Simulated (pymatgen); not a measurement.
# LiGaH₄ seen with X-rays and with neutrons

LiGaH₄ (space group Cmcm, No. 63); a = 6.425 Å, b = 6.929 Å and c = 6.090 Å (computed by DFT). The two patterns below are simulations from the same structure, for Co Kα radiation (1.7903 Å) and neutrons of 1 Å (without magnetic scattering). The axis d doesn’t depend on the wavelength, so lines of the same planes stand at the same place.

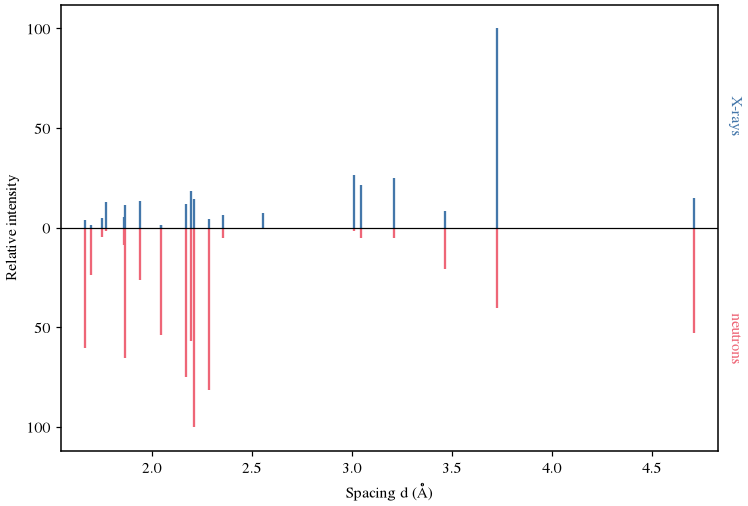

In the range that both cover, (111) (d = 3.726 Å) is the strongest line with X-rays and (202) (d = 2.210 Å) with neutrons. (202) goes from 14 % with X-rays to 100 % with neutrons. (111) goes from 100 % with X-rays to 40 % with neutrons. X-rays scatter from electrons, so Ga with 31 of them outweighs H with 1, and the atoms' scattering falls off towards small d. Neutrons scatter from nuclei, without such a fall-off, and with scattering lengths that have nothing to do with the number of electrons: 7.3 fm for Ga, −1.9 fm for Li and −3.7 fm for H. The negative sign of Li and H means a phase opposite to that of the other nuclei. The X-ray pattern was computed with B factors of 1.0 to 1.7 Å², the neutron pattern with the atoms at rest. Both patterns are scaled to their strongest line in the range shown; lines under about 0.5 % are missing. Whether LiGaH₄ takes this structure at room conditions isn't tested here.

Wall times of the underlying runs (pymatgen, LiGaH4), all on 1 thread of Arm Neoverse V2, shared host:

| run | wall time |
| --- | --- |
| X-ray powder pattern | 1.4 s |
| neutron powder pattern | 1.3 s |
